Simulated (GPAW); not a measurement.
# Bands of BaZrO₃ along high-symmetry lines

BaZrO₃ in the cubic space group Pm3̄m, a = 4.191 Å. The plot shows bands calculated in GPAW with the PBE functional (a plane-wave cutoff of 600 eV). Dots are the computed points. Zero is the top of the valence band.

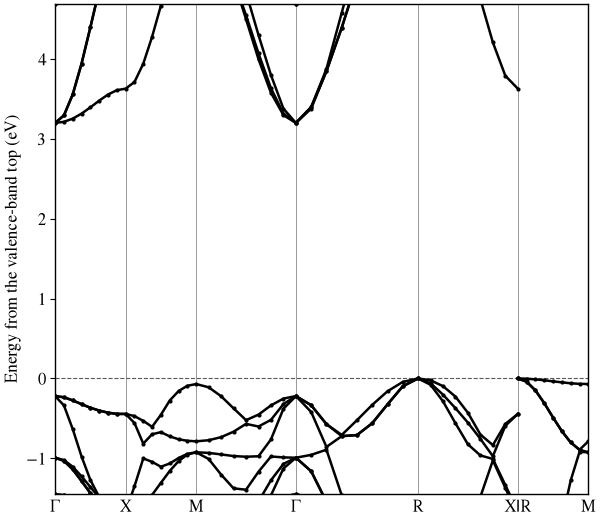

Along this path the valence-band top lies at R and the conduction-band bottom at Γ. The gap between them is 3.20 eV and indirect; the smallest vertical gap is 3.42 eV, at Γ. Gaps from PBE tend to fall short of measured ones, often by a third or more. Spin–orbit coupling isn't included.

Measured cost of this study's runs, whether or not they are used above (GPAW, PBE, BaZrO3, 5 atoms, cutoff 600 eV), all on 4 MPI ranks of Arm Neoverse V2, shared host:

| run | k-mesh | wall time |
| --- | --- | --- |
| SCF | 6×6×6 | 11 s |
| bands | – | 18 s |

Each time is that of one step. Some steps read the files of earlier runs, which need not all be listed here.
